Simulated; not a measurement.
# The band structure of WS₂

Tungstenite (WS₂) in the trigonal space group R3m, a = 3.131 Å and c = 17.899 Å. The plot shows bands taken from a PBEsol calculation by the program (a plane-wave cutoff of 420 eV and 12 × 12 × 12 k-points). Dots are the computed points. Zero is the top of the valence band.

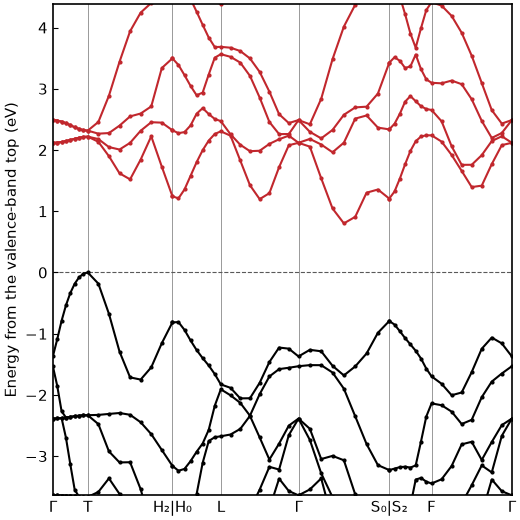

Along this path the valence-band top lies at T and the conduction-band bottom between S₀ and Γ (about 50 % of the way from S₀). That makes an indirect gap of 0.80 eV. Vertical transitions start at 2.00 eV, at S₀. The run leaves out spin–orbit coupling, which for W splits and shifts bands noticeably.

What the underlying runs cost (PBEsol+D4, WS2, 3 atoms, k-mesh 12×12×12, cutoff 420 eV), all on 2 threads of AMD EPYC 9R45 (Zen 5), shared host:

| run | dense mesh | wall time |
| --- | --- | --- |
| cell relaxation | – | 7.4 s |
| SCF, dense-mesh levels and bands, from a saved state | 18×18×18 | 8.3 s |
